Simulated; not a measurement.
# RbTl3: what the electrons do

Space group P6_3/mmc. The cell comes from a database of computed structures, not from a measurement.

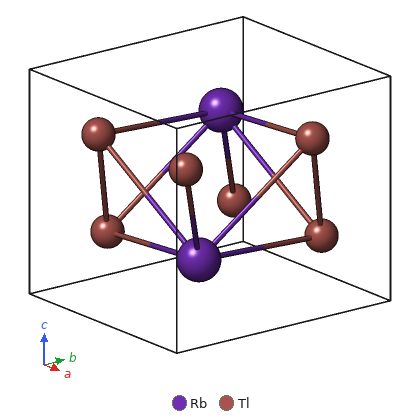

The conventional cell.

```
Rb Tl
1.0
     8.26321    0.00000    0.00000
    -4.13160    7.15615    0.00000
     0.00000    0.00000    5.19644
Rb Tl
2 6
Direct
  0.33333 0.66667 0.75000
  0.66667 0.33333 0.25000
  0.13581 0.27162 0.25000
  0.72838 0.86419 0.25000
  0.13581 0.86419 0.25000
  0.86419 0.72838 0.75000
  0.27162 0.13581 0.75000
  0.86419 0.13581 0.75000
```

Computed with an electronic-structure code, DFT LDA, scalar-relativistic, plane waves, PAW.

Core electrons are frozen (PAW), so the maps are meaningful between the atoms, not at the nuclei.

Part 1: Bonding charge

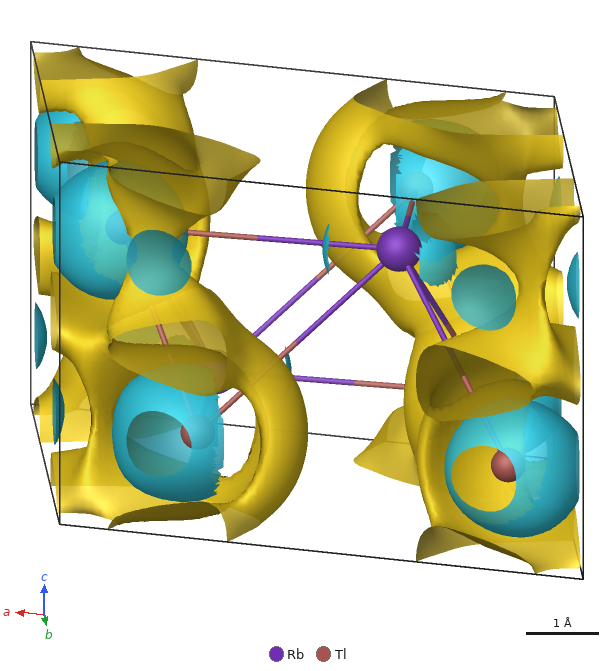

Deformation density (self-consistent density less superposed neutral spherical atoms): yellow surfaces at +0.01 and cyan ones at −0.01 e/Å³, in the conventional cell seen at an oblique angle (the regions close to the nuclei are left out). Cores are masked to 1.0 Å (Rb) and 0.9 Å (Tl).

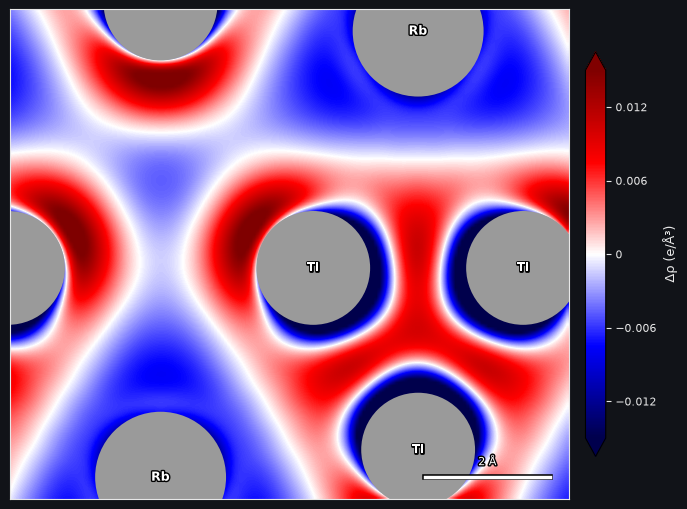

Second picture: a map on the (001) plane of the conventional cell, with grey discs over the atomic cores.

Read the map: where is density gained and where lost?

Answer. Tl–Tl (3.24 Å): Δρ is +0.02 e/Å³ at the midpoint (this contact isn't in the plane drawn).
- Over the whole cell, outside the masked cores, the largest gain, 0.02 e/Å³, lies 1.6 Å from a thallium nucleus, and the largest loss lies at the edge of the masked core of Tl.
- The rearranged charge, half the integral of |Δρ|, is about 0.15 e an atom.

Part 2: States by energy

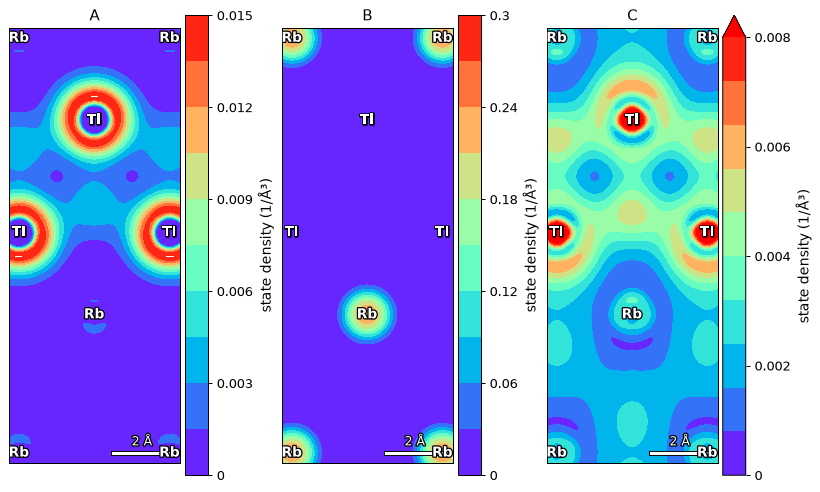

RbTl3: densities of the states in three energy windows, on the (110) plane of the conventional cell.

Match the panels to the energy ranges (zero at the Fermi level): −27.68 to −27.62 eV, −9.1 to −3.8 eV and 0.0 to +1.2 eV.

Answer. Panel A: −9.1 to −3.8 eV, a separate group of bands, mainly Tl 6s (70 %) and Tl 6p (25 %).
Panel B: −27.68 to −27.62 eV, a separate group of bands (semicore or deep states), mainly Rb 4s (over 95 %).
Panel C: 0.0 to +1.2 eV, the empty states just over the Fermi level, mainly Tl 6p (85 %) and Tl 6s (10 %).
The characters are Löwdin shares on a minimal set of atomic orbitals. At the bottom of an sp band the diffuse p orbitals of such a set take a share of s-like charge between the atoms, so the p share there is overstated.

Part 3: Moving an atom

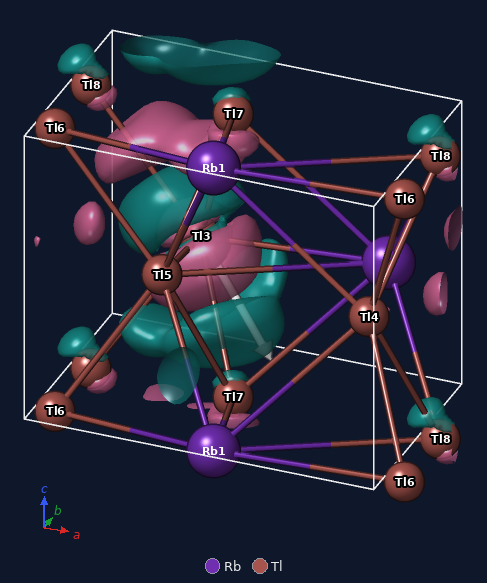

*Tl3 was moved by 0.10 Å roughly along [1 0 −2] in the axes of the cell drawn (arrow, not to scale). Change of the density less the rigid motion of the neutral atom's own density: teal surfaces at +0.001 and pink ones at −0.001 e/Å³, in the cell of the calculation (origin moved) seen slightly off an axis.*

How do the electrons respond beyond following the atom?

Answer. About 0.05 e is rearranged in the cell. Outside the cores the largest gain lies at the edge of the masked core of Tl, and the largest loss lies there too, on other sides.

What restoring force does the calculation give for this move?

Answer. The force on it changes by 0.21 eV/Å along the move, against it: a stiffness of about 2.1 eV/Å² for this sublattice shift.

Run times: 81 s (base cell), 70 s (state densities) and 4.9 min (moved atom), on 2 threads of Arm Neoverse N1 (shared host).
